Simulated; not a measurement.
# Relaxation around a Cd interstitial in CdS

A Cd interstitial in CdS, a crystal with space group F4̄3m: charge state +1, in a supercell of 55 atoms whose total spin moment was set to 1 μB. The atoms were relaxed with r²SCAN.

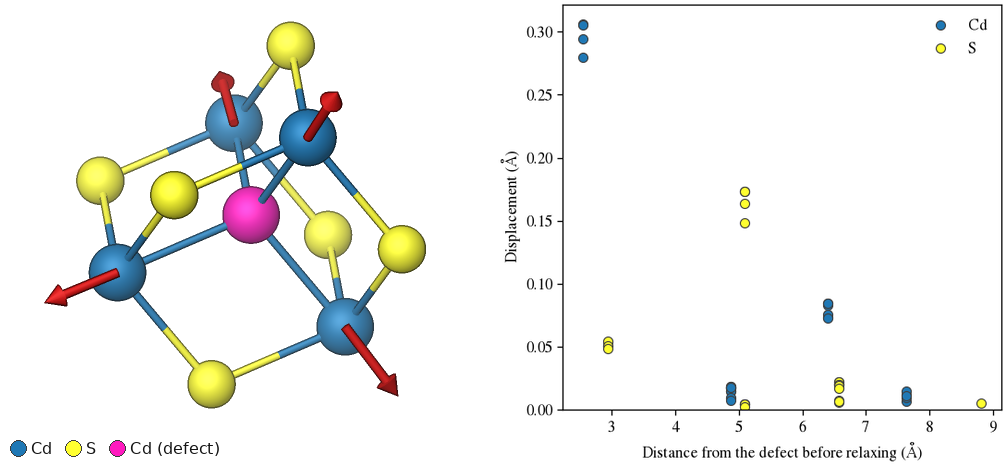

Left: the surroundings of the defect before relaxing, with arrows 5 times as long as the displacements. Right: how far each other atom moves.

The nearest neighbours of the Cd atom are four Cd. Their distance from it grows from 2.55 to 2.84 Å on average. Six S from farther out come as near as that, 2.86–2.91 Å away. The largest displacement of another atom is 0.31 Å; beyond 6.2 Å, half the shortest distance between a defect and its periodic image, no atom moves by more than 0.09 Å.

Cost of the run (relaxation of atoms, r2SCAN, spin-polarised, Cd28S27, 55 atoms, charge +1, k-mesh 1×1×1, cutoff 500 eV): 23 s of wall time on 1 × NVIDIA H100 80GB HBM3 with 6 threads of AMD EPYC 7R13 (Zen 3), shared host.
